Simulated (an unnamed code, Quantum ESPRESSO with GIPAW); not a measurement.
# Shieldings and field gradients in BPO4, part 2 of 2

What would the 11B NMR spectrum of BPO4 look like, and which site gives which line?

Quantum ESPRESSO with GIPAW; PBEsol.

So far. Step 3 (GIPAW: job nmr): In this run the largest span is that of O(2) (site symmetry 1), with principal values 134.6, 143.8 and 202.9 ppm.

### 4. Quadrupolar couplings

Level of this step: DFT, PBEsol, plane-wave PAW, default files, scalar-relativistic, field gradients (unnamed code).

11B and 17O have a quadrupole moment, which couples to the field gradient and broadens the lines. The gradient is a property of the ground-state density and needs no response; it is taken from a second code that counts the whole PAW charge. C_Q = eQV_zz/h, with Q = 0.04059 barn for 11B, -0.02558 barn for 17O.

This step: DFT, PBEsol, plane-wave PAW, default files (PAW set soft_2), scalar-relativistic, field gradients (unnamed code), on the same atoms.

Contents of input.yaml:

```yaml
crystal:
  lattice:
    - [4.4605, 0.0, 0.0]
    - [-2.23025, 3.8629063136, 0.0]
    - [0.0, 0.0, 9.9]
  atoms:
    - { symbol: P, position: [0.5366662153, 0.5366662153, 0.5] }
    - { symbol: P, position: [0.0, 0.4633337847, 0.1666666667] }
    - { symbol: P, position: [0.4633337847, 0.0, 0.8333333333] }
    - { symbol: O, position: [0.5953708199, 0.8691932739, 0.94995613] }
    - { symbol: O, position: [0.1308067261, 0.7261775459, 0.2832894633] }
    - { symbol: O, position: [0.2738224541, 0.4046291801, 0.6166227967] }
    - { symbol: O, position: [0.8691932739, 0.5953708199, 0.05004387] }
    - { symbol: O, position: [0.7261775459, 0.1308067261, 0.7167105367] }
    - { symbol: O, position: [0.4046291801, 0.2738224541, 0.3833772033] }
    - { symbol: O, position: [0.5969949658, 0.8830192579, 0.4444860839] }
    - { symbol: O, position: [0.1169807421, 0.7139757079, 0.7778194173] }
    - { symbol: O, position: [0.2860242921, 0.4030050342, 0.1111527506] }
    - { symbol: O, position: [0.8830192579, 0.5969949658, 0.5555139161] }
    - { symbol: O, position: [0.7139757079, 0.1169807421, 0.2221805827] }
    - { symbol: O, position: [0.4030050342, 0.2860242921, 0.8888472494] }
    - { symbol: B, position: [0.5360029839, 0.5360029839, 0.0] }
    - { symbol: B, position: [0.0, 0.4639970161, 0.6666666667] }
    - { symbol: B, position: [0.4639970161, 0.0, 0.3333333333] }
kpoints:
  mp_grid: { grid: [5, 5, 2] }
scf:
  occupations: { method: fixed }
hamiltonian:
  xc: pbesol
output:
  forces: false
  stress: false
  efg: { quadrupole_moments_barn: { O: -0.02558, B: 0.04059 } }
```

The run is started by

```console
$ dft run input.yaml --threads 8 --pin off --max-ram 16384MiB --backend cpu --events-out ev --progress --plain --runs-dir out
```

Log:

```text
[... set-up, SCF cycles and energies left out ...]
--- PAW observables at the nuclei: V_zz in 10²¹ V/m², potentials from the cell's mean, atoms counted from 1 ---
  atom   1  P  V_zz =    +1.362645   η = 0.5574   by run symmetry: allowed
  atom   2  P  V_zz =    +1.362645   η = 0.5574   by run symmetry: allowed
  atom   3  P  V_zz =    +1.362645   η = 0.5574   by run symmetry: allowed
  atom   4  O  V_zz =   +12.736025   η = 0.3168   by run symmetry: allowed   C_q = -7.8775 MHz
  atom   5  O  V_zz =   +12.736025   η = 0.3168   by run symmetry: allowed   C_q = -7.8775 MHz
  atom   6  O  V_zz =   +12.736025   η = 0.3168   by run symmetry: allowed   C_q = -7.8775 MHz
  atom   7  O  V_zz =   +12.736025   η = 0.3168   by run symmetry: allowed   C_q = -7.8775 MHz
  atom   8  O  V_zz =   +12.736025   η = 0.3168   by run symmetry: allowed   C_q = -7.8775 MHz
  atom   9  O  V_zz =   +12.736025   η = 0.3168   by run symmetry: allowed   C_q = -7.8775 MHz
  atom  10  O  V_zz =   +12.880259   η = 0.2979   by run symmetry: allowed   C_q = -7.9667 MHz
  atom  11  O  V_zz =   +12.880259   η = 0.2979   by run symmetry: allowed   C_q = -7.9667 MHz
  atom  12  O  V_zz =   +12.880259   η = 0.2979   by run symmetry: allowed   C_q = -7.9667 MHz
  atom  13  O  V_zz =   +12.880259   η = 0.2979   by run symmetry: allowed   C_q = -7.9667 MHz
  atom  14  O  V_zz =   +12.880259   η = 0.2979   by run symmetry: allowed   C_q = -7.9667 MHz
  atom  15  O  V_zz =   +12.880259   η = 0.2979   by run symmetry: allowed   C_q = -7.9667 MHz
  atom  16  B  V_zz =    +0.114756   η = 0.7647   by run symmetry: allowed   C_q = +0.1126 MHz
  atom  17  B  V_zz =    +0.114756   η = 0.7647   by run symmetry: allowed   C_q = +0.1126 MHz
  atom  18  B  V_zz =    +0.114756   η = 0.7647   by run symmetry: allowed   C_q = +0.1126 MHz
[the lines on potentials at the nuclei are left out]
```

The job ended after 1.9 s (8 threads of Arm Neoverse V2, shared host; peak memory 0.65 GiB).

gipaw.x (job efg) gives them too; on PAW files it lacks the augmentation charge of neighbouring atoms. V_zz in 10²¹ V/m²:

```
site  unnamed  gipaw.x  η_Q, first  η_Q, second
   P   1.363    1.298        0.56         0.56
O(1)  12.736   12.244        0.32         0.33
O(2)  12.880   12.368        0.30         0.31
   B   0.115    0.162        0.76         0.88
```

Among gradients over 0.05 the ratio is farthest from one on B, by 41 %; the first column is used below.

Among nuclei of half-integer spin the second-order effect is largest for 17O on O(2) (spin 5/2, C_Q -7.97 MHz): at 9.4 T it moves the centre of gravity of the MAS line by -133 ppm from δ_iso, and by a quarter of that at twice the field, by δ_Q = −(3/40)(C_Q/ν0)²(1 + η²/3)[I(I+1) − 3/4]/[I²(2I−1)²] × 10⁶ ppm with ν0 = 54.3 MHz.

### 5. Sites, surroundings and shifts

Spectra are read against a reference compound, and shifts rise as shieldings fall. A slope other than one corrects for the functional's tendency to overstate or understate differences of shielding.

Shifts follow from reference lines fitted to measured solids with this functional and these files. 11B: δ = (95.3 − σ) / 1.024, zero at BF3.Et2O, fitted to 5 measured values, from BN, Ca(BH4)2, CaSi2B2O8 and LiBH4, with a scatter of 1.9 ppm r.m.s., with σ taken with the shape term of a sphere (9.3 ppm here). Kinds of site that fitted badly were split off after the misses were seen, so the scatter is that of the points kept.

Covalently bonded atoms count as neighbours within 1.18 times the sum of their radii. Otherwise a cation's neighbours lie within 1.2 times its shortest bond (1.3 for large cations, each anion's radius taken off where they differ), and an anion's are the cations that count it.

```
site  atom no.  atoms in cell          surroundings     bonds (Å)  δ_iso (ppm)  C_Q (MHz)   η_Q
   P         1              3           PO4, Q4(4B)  1.53 to 1.54            -          -     -
O(1)         4              6  bridging B-O-P, 137°  1.46 to 1.54            -      -7.88  0.32
O(2)        10              6  bridging B-O-P, 137°  1.46 to 1.53            -      -7.97  0.30
   B        16              3                   BO4  1.46 to 1.46         -4.2       0.11  0.76
```

The 2 O sites spread over 5.8 ppm in shielding, from O(1) (least shielded) to O(2).

Simulated spectrum, 11B fast MAS, 14.1 T (192.6 MHz), central transition to second order, lines broadened by 0.5 ppm; rigid lattice, with dipolar and J couplings and satellite transitions left out: a single narrow line at -4.3 ppm.

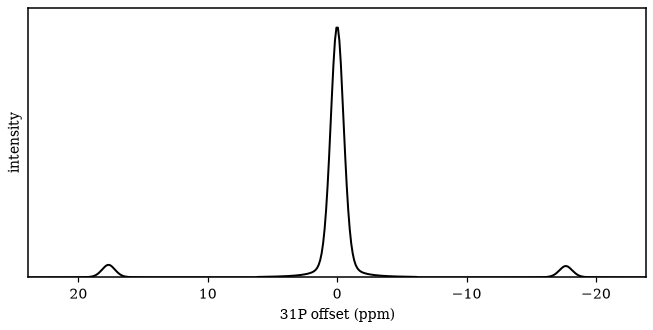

Simulated spectrum: 31P MAS at 5 kHz, 16.4 T (282.9 MHz), lines broadened by 1.2 ppm; the axis counts ppm from the isotropic position of P, as −Δσ; rigid lattice, with dipolar and J couplings left out. Lines over 1.5 % of the strongest (ppm: area): 17.7: 0.05, 0.0: 1.00, -17.7: 0.05. Spinning sidebands lie 17.7 ppm apart.

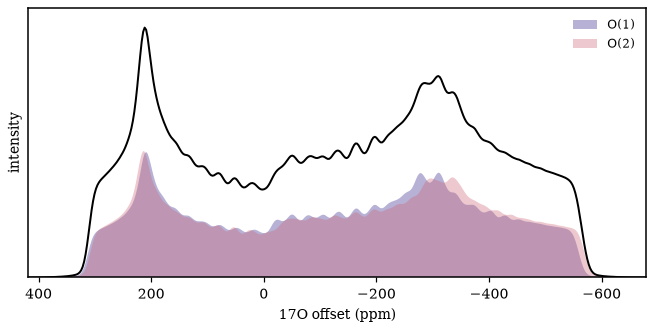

Simulated spectrum: 17O static powder, 9.4 T (54.3 MHz), central transition to second order, lines broadened by 18 ppm; the axis counts ppm from the isotropic position of O(2), as −Δσ; rigid lattice, with dipolar and J couplings and satellite transitions left out. Most prominent maxima (ppm: height): 212: 1.00, -310: 0.81.

### 6. What came out

* 11B shift: -4.2 ppm
* 11B size of C_Q: 0.11 MHz
* 31P shielding without shape term: 316.3 ppm
* 17O shielding without shape term: 154.6, 160.4 ppm
* 17O size of C_Q: 7.88, 7.97 MHz

In words: 11B has one site (BO4), with isotropic shift -4.2 ppm and C_Q 0.11 MHz. No sound run at another cutoff or mesh is at hand, so convergence rests on the f-sum rule and on experience with these files. In PBE checks against another PAW code, field gradients made this way came out 2 to 6 % larger on O (three silicas and corundum) and 10 % smaller on Al (corundum alone). This build of gipaw.x prints that it is not audited and that its numbers are no references by themselves. It also reports spline_ps as false although the input sets it; why was not traced. The sphere term behind these shifts is unreliable in hexagonal and trigonal cells, by up to a few ppm.

[Banner, clock, file and message-heading lines were taken out of the pw.x and gipaw.x logs.]

[Logs are printed without paths, hosts, clocks, repeated set-up lines and the standing remarks that a program may print on its own settings, such as how far it seeks lower states.]

[Hosts, paths, dates, database ids (printed as entryN), source tags and the programs' standing remarks are cut or masked in the printed files.]

[Where no reference line passes its bar on scatter, no shift is given, so a measured shift of this compound may stand uncompared.]

[This study's Quantum ESPRESSO runs used a patched development version (8.0dev).]
